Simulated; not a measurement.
# How much light KBr reflects

KBr in the cubic space group Fm3̄m, a = 6.600 Å. The program computed the response with PBE, from independent transitions between the bands, on a mesh of 6 × 6 × 6 k-points, with Gaussian lines of 0.25 eV full width. The curve follows from the dielectric function.

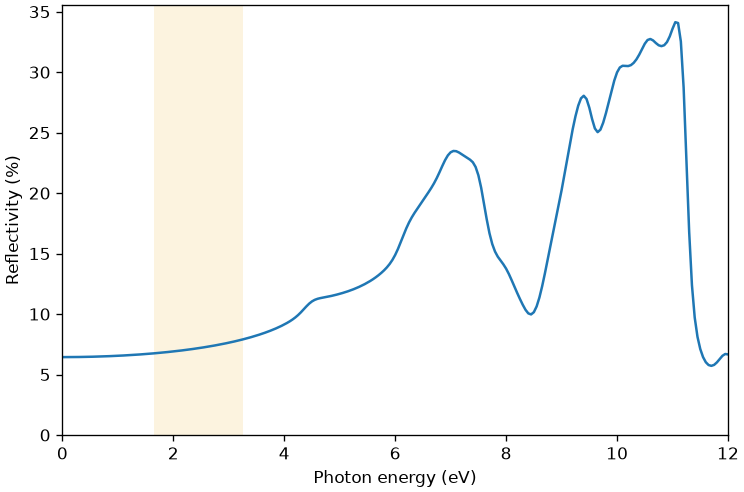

At normal incidence a surface in air reflects 6.9 % of light of 2.0 eV. Visible light is shaded. All of it lies below the calculated gap, so a perfect crystal would be colourless at this level.

Small bumps, above all near the onset, can be left over from the k-mesh. Excitons, which would raise the index near the gap, are left out. Local fields are left out too. Since PBE tends to underestimate gaps, a measured index is probably lower.

Run time: 1.9 s on 4 threads of Intel Xeon 6975P-C (Granite Rapids), shared host (SCF and optical response, PBE, KBr, 2 atoms, k-mesh 6×6×6, cutoff 420 eV, dense mesh 6×6×6).
